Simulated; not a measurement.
**Single-point calculation of GeSi7**

The run: single-point calculation of GeSi7 (P-43m, 8 atoms in the cell). Method and program: DFT, LDA, plane waves, PAW, PAW set soft_1, spin-polarised.

The structure derives from a Materials Project entry. Figures and captions count atoms from 1; the log counts them from 0 in places.

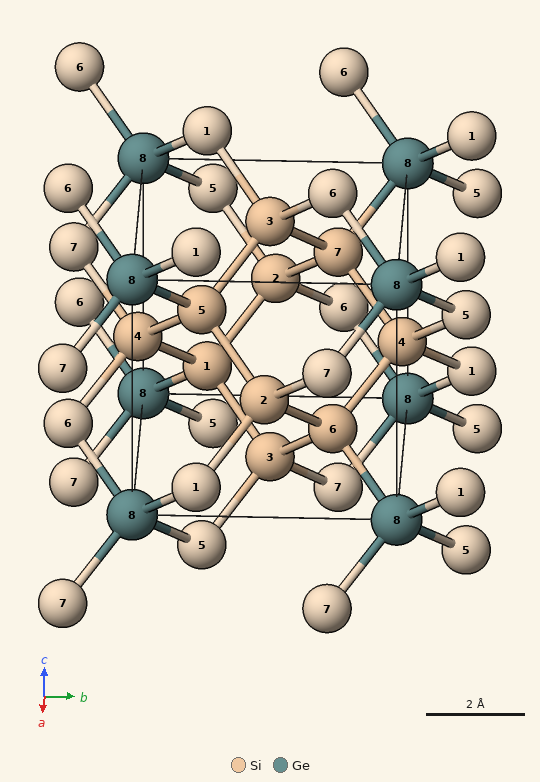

Fig. 1: The structure as given in the input (ball-and-stick view of the cell of the calculation, seen at an oblique angle; neighbours outside the cell are drawn fainter; atoms are numbered from 1 in the order of the input). Near neighbours in the crystal (not all of them lie inside the picture): Si has 1 Ge at 2.37 Å and 3 Si at 2.34 Å; Si has 4 Si at 2.34 Å; Ge has 4 Si at 2.37 Å.

### Key numbers

| quantity | value |
| --- | --- |
| outcome | converged |
| space group (tolerance 0.01 Å) | P-43m (215) |
| electrons treated | 42 |
| free energy | −8476.2526 eV |
| Fermi energy | 6.707 eV |
| gap on the k-point mesh | 0.49 eV |
| net moment of the cell | 0.00 μB |
| integrated absolute moment | 0.00 μB |
| pressure | 0.02 GPa |
| largest force (length of the vector) | 0.005 eV/Å |
| hardware | 4 threads of Arm Neoverse V2, 24 GiB of memory available, shared host |
| wall time | 12 s (CPU time 42 s) |
| peak memory | 0.42 GiB |

Settings chosen away from the usual ones: magnetization set to {"spin_polarized": true}; kpoints.mp_grid.shift set to [0.5, 0.5, 0.5]; scf.eigensolver.kind set to davidson. Warnings of the run: the PAW datasets were made with another functional; some starting moments were not kept.

### The input
```yaml
crystal:
  lattice:
    - [5.4243719686, 0.0, 0.0]
    - [0.0, 5.4243719686, 0.0]
    - [0.0, 0.0, 5.4243719686]
  atoms:
    - { symbol: Si, position: [0.2524384104, 0.2524384104, 0.2524384104], spin: 0.2 }
    - { symbol: Si, position: [0.0, 0.5, 0.5], spin: 0.2 }
    - { symbol: Si, position: [0.5, 0.5, 0.0], spin: 0.2 }
    - { symbol: Si, position: [0.5, 0.0, 0.5], spin: 0.2 }
    - { symbol: Si, position: [0.7475615896, 0.2524384104, 0.7475615896], spin: 0.2 }
    - { symbol: Si, position: [0.7475615896, 0.7475615896, 0.2524384104], spin: 0.2 }
    - { symbol: Si, position: [0.2524384104, 0.7475615896, 0.7475615896], spin: 0.2 }
    - { symbol: Ge, position: [0.0, 0.0, 0.0], spin: 0.2 }
basis:
  ecutwfc: 420
kpoints:
  mp_grid: { grid: [8, 8, 8], shift: [0.5, 0.5, 0.5] }
hamiltonian:
  xc: lda
  pseudopotentials: { kind: paw, paw: { folder: soft_1 } }
scf:
  occupations: { method: gaussian, width: 0.01 }
  eigensolver: { kind: davidson }
output:
  forces: true
  eigenvalues: true
  stress: true
magnetization:
  spin_polarized: true
```

Launched with:
```bash
dft run input.yaml --threads 4 --pin off --max-ram 8192MiB --backend cpu --events-out ev --progress --plain --runs-dir out
```

### Output
```
Warning: [file] the record states the generating functional pbe (its physics header spells it `PBE`), which answers neither for hamiltonian.xc's functional nor for the lda family's — results may be inconsistent (PPs are generated against a specific XC)
Warning: [file] the record states the generating functional pbe (its physics header spells it `PBE`), which answers neither for hamiltonian.xc's functional nor for the lda family's — results may be inconsistent (PPs are generated against a specific XC)
Engine: dft, aarch64-unknown-linux-gnu
Pseudopotentials: kind: paw
Pseudopotential: Si, paw, valence charge 4, recommended cutoff 420 eV (normal), [file]
Pseudopotential: Ge, paw, valence charge 14, recommended cutoff 420 eV (normal), [file]
Functional definition: SPW92
  exchange = slater_x
  correlation = pw_c
Crystal: 8 atoms, lattice volume = 159.606 Å³
Basis set: ecut = 420 eV, 3119 PW (Γ)
Bands: 30, of which v1, the nominal top of the filled ones, is band 21 counted from 1 (20 counted from 0)
Symmetry: 24 space group operations
Space group: P-43m (ITA 215), of the structure as read, at distance tolerance 5.4e-5 Å
Magnetic group: BNS 215.70 (UNI 1572), of the structure as read, at distance tolerance 5.4e-5 Å
k-points: 20 of 512 (time reversal used)
Non-local potential: Si, projectors of the file, l = 0: 2, l = 1: 2, l = 2: 1
Non-local potential: Ge, projectors of the file, l = 0: 2, l = 1: 2, l = 2: 3, l = 3: 1
PAW form: soft (Blöchl's): semilocal exchange-correlation on the pseudo side does not see the compensation charge
PAW frozen core: Si, regenerated for the run's functional, and the local potential with it (the file was generated under x = pbe(κ = 0.804, μ = 0.2195149727645171), c = pbe(β = 0.06672455060314922))
PAW frozen core: Ge, regenerated for the run's functional, and the local potential with it (the file was generated under x = pbe(κ = 0.804, μ = 0.2195149727645171), c = pbe(β = 0.06672455060314922))
PAW one-centre angular grid: Si, 110 points (default); XC on 64 Gauss nodes
PAW one-centre angular grid: Ge, 590 points (default); XC on 64 Gauss nodes
Initial density: superposition of atomic densities (chi_scale 0.1, normalization cell)
Starting moments: Σ|m| = 1.6 μB on 8 of 8 sites
Initial wavefunctions: pseudopotential atomic-orbital guess
Functional: x = slater, c = lda
iter 1 solved again at ethr=7.55e-3 eV; its pass at ethr=1.00e-1 eV (dr2=3.17e0 eV) is discarded
SCF iter   1: F=—  HF=-8477.171137 eV  |F-HF|=—  |Δ(HF+E_count)|=         —  Δρ=2.59e-2 (↑2.31e-2 ↓2.59e-2)  dr2=3.14e0  dr2_m=1.17e-1  M=0.000 μB ∫|m|=0.046 μB  β_m=0.30  ethr=7.55e-3  ⟨swp⟩=4.0  Hψ=6804  notcnv=0
preconditioner: auto → Resta (q_TF=auto, 2.184 Å⁻¹)  ε∞=5.0  [insulator: Δε(μ)=0.722 eV  Ē_g=8.322 eV  σ=0.010 eV  W_gap=1.00  n_scr=26 (ndim 8)  ℏωp=16.6 eV  f_vac=0.000  D(μ)=0.00/eV (n_scr^D=0)  ε∞_Penn≈5.0]
spin=Collinear: Resta preconditioning applied to the charge; magnetization (m = ρ↑ − ρ↓) channel mixes plain (no charge-response kernel on spin).
SCF iter   2: F=—  HF=-8476.778764 eV  |F-HF|=—  |Δ(HF+E_count)|=   3.92e-1  Δρ=1.92e-2 (↑1.71e-2 ↓1.92e-2)  dr2=1.82e0  dr2_m=5.72e-2  M=0.000 μB ∫|m|=0.034 μB  β_m=0.30  ethr=7.49e-3  ⟨swp⟩=2.3  Hψ=2412  notcnv=0
iter 3 solved again at ethr=5.73e-5 eV; its pass at ethr=4.33e-3 eV (dr2=2.41e-2 eV) is discarded
SCF iter   3: F=—  HF=-8476.239371 eV  |F-HF|=—  |Δ(HF+E_count)|=   5.39e-1  Δρ=5.37e-3 (↑4.76e-3 ↓5.37e-3)  dr2=2.91e-2  dr2_m=2.76e-2  M=0.000 μB ∫|m|=0.022 μB  β_m=0.30  ethr=5.73e-5  ⟨swp⟩=6.7  Hψ=7280  notcnv=0  defer=25
SCF iter   4: F=—  HF=-8476.242696 eV  |F-HF|=—  |Δ(HF+E_count)|=   3.32e-3  Δρ=3.70e-3 (↑3.08e-3 ↓3.70e-3)  dr2=1.24e-2  dr2_m=1.36e-2  M=0.000 μB ∫|m|=0.018 μB  β_m=0.30  ethr=5.73e-5  ⟨swp⟩=2.3  Hψ=2425  notcnv=0  defer=8
SCF iter   5: F=—  HF=-8476.249054 eV  |F-HF|=—  |Δ(HF+E_count)|=   6.36e-3  Δρ=2.30e-3 (↑2.30e-3 ↓2.05e-3)  dr2=1.51e-3  dr2_m=6.72e-3  M=0.000 μB ∫|m|=0.012 μB  β_m=0.30  ethr=2.95e-5  ⟨swp⟩=4.9  Hψ=3323  notcnv=0  defer=15
SCF iter   6: F=—  HF=-8476.250551 eV  |F-HF|=—  |Δ(HF+E_count)|=   1.50e-3  Δρ=1.53e-3 (↑1.52e-3 ↓1.53e-3)  dr2=3.09e-4  dr2_m=3.33e-3  M=0.000 μB ∫|m|=0.009 μB  β_m=0.30  ethr=3.58e-6  ⟨swp⟩=3.5  Hψ=3010  notcnv=0  defer=11
SCF iter   7: F=—  HF=-8476.251696 eV  |F-HF|=—  |Δ(HF+E_count)|=   1.15e-3  Δρ=1.07e-3 (↑1.07e-3 ↓1.05e-3)  dr2=1.67e-5  dr2_m=1.64e-3  M=0.000 μB ∫|m|=0.007 μB  β_m=0.30  ethr=7.35e-7  ⟨swp⟩=2.8  Hψ=2143  notcnv=0  defer=7
Mixer restart at iter 7: flushing history
spin-set hold released at iteration 7 (site moments contracting): the magnetisation degrees of freedom join the quasi-Newton model from the next iteration; the mixer history was flushed
SCF iter   8: F=—  HF=-8476.252161 eV  |F-HF|=—  |Δ(HF+E_count)|=   4.64e-4  Δρ=7.65e-4 (↑7.65e-4 ↓7.30e-4)  dr2=8.32e-6  dr2_m=8.14e-4  M=0.000 μB ∫|m|=0.005 μB  β_m=0.65  ethr=3.97e-8  ⟨swp⟩=4.1  Hψ=3261  notcnv=0  defer=2
SCF iter   9: F=—  HF=-8476.252632 eV  |F-HF|=—  |Δ(HF+E_count)|=   4.72e-4  Δρ=3.54e-5 (↑1.58e-5 ↓3.54e-5)  dr2=1.82e-6  dr2_m=3.27e-7  M=0.000 μB ∫|m|=0.001 μB  β_m=0.57  ethr=1.98e-8  ⟨swp⟩=4.0  Hψ=3402  notcnv=0
SCF iter  10: F=—  HF=-8476.252629 eV  |F-HF|=—  |Δ(HF+E_count)|=   3.21e-6  Δρ=1.13e-5 (↑5.54e-6 ↓1.13e-5)  dr2=5.28e-7  dr2_m=6.43e-8  M=0.000 μB ∫|m|=0.000 μB  β_m=0.75  ethr=4.32e-9  ⟨swp⟩=4.0  Hψ=2594  notcnv=0
SCF iter  11: F=—  HF=-8476.252629 eV  |F-HF|=—  |Δ(HF+E_count)|=   3.81e-9  Δρ=3.56e-6 (↑2.65e-6 ↓3.56e-6)  dr2=1.07e-8  dr2_m=1.11e-8  M=0.000 μB ∫|m|=0.000 μB  β_m=0.84  ethr=1.26e-9  ⟨swp⟩=3.5  Hψ=2335  notcnv=0  defer=1
SCF iter  12: F=—  HF=-8476.252629 eV  |F-HF|=—  |Δ(HF+E_count)|=   2.52e-8  Δρ=1.44e-6 (↑9.27e-7 ↓1.44e-6)  dr2=1.61e-9  dr2_m=1.52e-9  M=0.000 μB ∫|m|=0.000 μB  β_m=0.92  ethr=2.55e-11  ⟨swp⟩=4.3  Hψ=3517  notcnv=0
SCF iter  13: F=—  HF=-8476.252629 eV  |F-HF|=—  |Δ(HF+E_count)|=   3.21e-9  Δρ=3.34e-7 (↑1.93e-7 ↓3.34e-7)  dr2=2.70e-10  dr2_m=8.13e-11  M=0.000 μB ∫|m|=0.000 μB  β_m=0.91  ethr=3.82e-12  ⟨swp⟩=3.3  Hψ=2799  notcnv=0
SCF iter  14: F=-8476.252629 eV  HF=-8476.252629 eV  |F-HF|=5.46e-12  |Δ(HF+E_count)|=  1.18e-10  Δρ=4.53e-8 (↑3.63e-8 ↓4.53e-8)  dr2=1.05e-11  dr2_m=1.55e-12  M=0.000 μB ∫|m|=0.000 μB  ethr=1.00e-12  ⟨swp⟩=3.0  Hψ=2365  notcnv=0
SCF 1 converged in 14 iterations: F = -8476.252629 eV  dr2 = 1.05e-11
  Residual-converged pass: ⟨swp⟩=1.5  Hψ=1260  notcnv=0  max |occ|·‖R‖ = 6.6e-6 eV (tolerance 6.7e-6 eV)  dr2=9.59e-12  dr2_m=1.61e-12  dr2_onsite=5.55e-12  max |Δocc| = 2.1e-265
  greatest PAW one-centre occupation: 0.998 electrons in one spin orbital (limit 2), on the Ge atom at site 7 (counted from 0), in its partial waves of l = 2
```

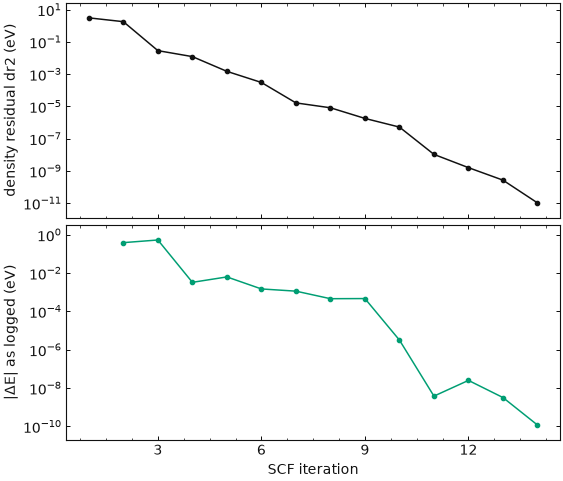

Fig. 2: Convergence of the self-consistent field: density residual dr2 and size of the energy change against the SCF iteration. The residual falls at every step.

```
WARN: the starting moments were not kept: the SCF closed with an absolute magnetisation of 2.8e-6 μB, where they sum to 1.6 μB in size (8 sites). That is at most 0.1 of that sum. Measured as dr2_m measures the in/out step, that magnetisation stands 2.8e-13 eV from none, at or under the dr2_threshold of 1.0e-7 eV: it is no larger than a step whose dr2_m would equal this threshold. The system may hold no moment; this SCF shows only that its start led to no more than that. To try another start: raise the starting moments (crystal.atoms[].spin, magnetization.per_species, magnetization.initial_magnetization, or on a non-collinear deck that types none of these the spinor_matrix: blocks that start its atoms; where the total moment is fixed, keep their sum and leave initial_magnetization as it is; typed ones take the place of any that the run laid by itself, positive ones on a crystal's lanthanoids without a Hubbard term where scf.initial_density.shell_occupations: [] is typed) or, if the notice of its spin-set hold's release reads "site moments contracting" or "site moments show no strong build", lengthen the hold (scf.mixing.spin_hold: { on: { confirm: 4 } }). Each may lead to a state that holds a moment. A second SCF, from the converged charge density, with the starting moments and any scf.initial_density.shell_occupations laid on it anew, would have followed, and was not run: the deck does not ask for one (magnetization.retry_lost_moments is false, the default). To let it run, set magnetization.retry_lost_moments: true and run the deck again, where that key's refused combinations let it; where memory then withholds it, that run's warning says so.
SCF converged after 14 iterations
Magnetization: 0.0000 μB (21.0000 up, 21.0000 down)
Absolute magnetization: 0.0000 μB (∫|ρ↑−ρ↓|, with the PAW one-centre terms)
Spin contamination: 0.0000 ħ² per cell (⟨S²⟩ above its minimum at these occupations)
Per-site moments (μB) at R_I (Å): [(2.2201440657250844e-7, 0.9657800927557141), (-7.645780242608687e-8, 0.9657800927557141), (-7.645780243972845e-8, 0.9657800927557141), (-7.645780241486875e-8, 0.9657800927557141), (2.220144064857972e-7, 0.9657800927557141), (2.2201440657250844e-7, 0.9657800927557141), (2.220144064857973e-7, 0.9657800927557141), (-1.9675456710119046e-7, 0.978339256039749)]
Free energy (F): -8476.252629 eV
Harris-Foulkes:  -8476.252629 eV  (|F-HF|=5.46e-12)
Internal energy: -8476.252629 eV  (E = F + TS)
E sigma→0 (E₀):  -8476.252629 eV
Fermi energy:    6.707344 eV
--- Per-component energies (eV) ---
  E_band       = -134.326618
  E_kinetic    = 380.323261
  E_local      = -2975.647065  (includes V_loc(G=0)·N_el)
  E_nonlocal   = 389.022633
  E_hartree    = 1393.132081
  E_xc         = -464.439370
  E_vxc        = -403.264683  (∫ρ·V_xc dr)
  E_paw        = -5330.199283  (= ΣΔE_a)
  E_vpaw       = -311.025341  (= ΣTr[D̂ρ^β])
  E_aug_tail   = 0.000271  (compensation charges beyond the density's cutoff)
  E_ewald      = -1870.943800
  E_core_change = 2.498642  (= ΣΔE_core)
  E_smearing   = -0.000000  (= −TS)
  E_closure    = -0.000000  (closes the sum)
  Σ components = -8476.252629   (vs F -8476.252629, Δ=0.00e0)
--- Forces (eV/Å), atoms counted from 1 ---
  atom   1  Si    -0.00277435    -0.00277435    -0.00277435
  atom   2  Si    -0.00000000     0.00000000     0.00000000
  atom   3  Si    -0.00000000    -0.00000000    -0.00000000
  atom   4  Si    -0.00000000     0.00000000    -0.00000000
  atom   5  Si     0.00277435    -0.00277435     0.00277435
  atom   6  Si     0.00277435     0.00277435    -0.00277435
  atom   7  Si    -0.00277435     0.00277435     0.00277435
  atom   8  Ge    -0.00000000     0.00000000    -0.00000000
  max |Σ_I F_I| component: 9.27e-17 eV/Å
--- Stress (GPa, compression-positive) ---
        0.017688       0.000000       0.000000
       -0.000000       0.017688      -0.000000
        0.000000      -0.000000       0.017688
  P = ⅓ Tr σ = 0.0177 GPa (0.177 kbar)
--- Band table (eV; the first three rows and the last of 40) ---
  k-point 0 ↑: bands = ["-17.7621", "-17.7621", "-17.7621", "-17.7356", "-17.7356", "-5.6207", "-2.2311", "-1.8298", "-1.8298", "-1.0777", "-0.8639", "-0.8639", "3.4087", "3.4087", "3.4230", "3.6422", "3.6734", "3.6734", "5.9835", "6.4638", "6.4638", "6.9507", "7.2415", "7.2415", "7.4758", "7.6119", "7.6119", "9.1150", "9.2264", "9.2264"]
  k-point 1 ↑: bands = ["-17.7621", "-17.7621", "-17.7621", "-17.7356", "-17.7355", "-5.4846", "-2.8591", "-2.0031", "-1.7752", "-1.0065", "-0.8445", "0.0902", "2.9664", "2.9741", "3.5236", "3.5270", "3.5646", "3.7891", "5.2002", "6.0191", "6.1823", "7.1347", "7.5446", "7.6837", "7.9166", "8.3444", "8.4252", "8.9183", "9.4955", "9.8346"]
  k-point 2 ↑: bands = ["-17.7621", "-17.7621", "-17.7621", "-17.7356", "-17.7355", "-5.2150", "-3.6069", "-1.9416", "-1.6900", "-0.9773", "-0.8220", "1.1465", "2.5761", "2.5925", "3.2057", "3.2247", "3.8420", "4.0369", "4.2808", "5.4377", "5.5198", "7.2990", "8.3404", "8.4796", "8.6458", "8.6646", "9.5042", "9.5728", "10.2688", "10.7222"]
  k-point 19 ↓: bands = ["-17.7622", "-17.7622", "-17.7622", "-17.7353", "-17.7353", "-3.7434", "-3.3155", "-3.1643", "-3.1643", "-0.7145", "-0.4634", "-0.4634", "-0.2594", "4.8874", "4.8874", "4.9986", "5.1591", "5.1894", "5.1894", "5.3947", "5.3947", "7.7919", "8.1573", "8.3460", "8.3460", "9.7115", "9.7115", "9.8442", "9.9492", "9.9787"]
```

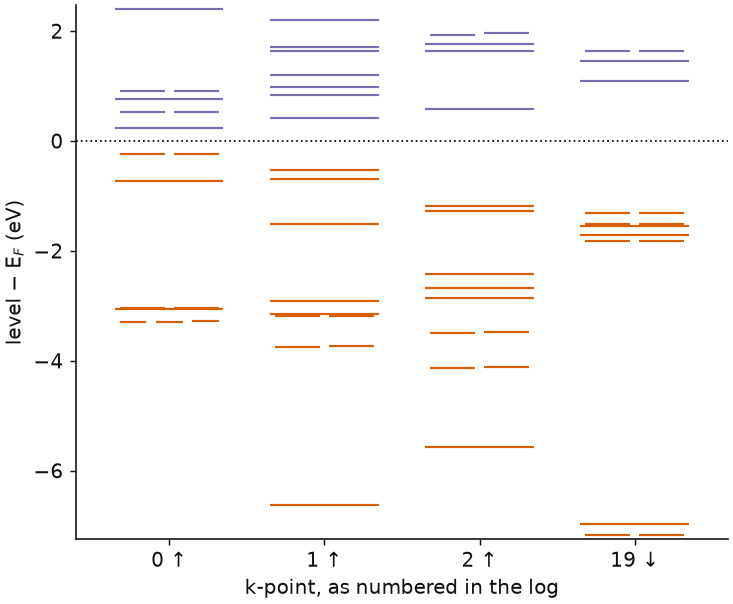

Fig. 3: Kohn–Sham levels near the Fermi level (dotted) at the few k-points that the log prints; levels within 0.02 eV of each other stand side by side. Among these points the highest filled and lowest empty levels are 0.49 eV apart, which is the gap on the mesh.
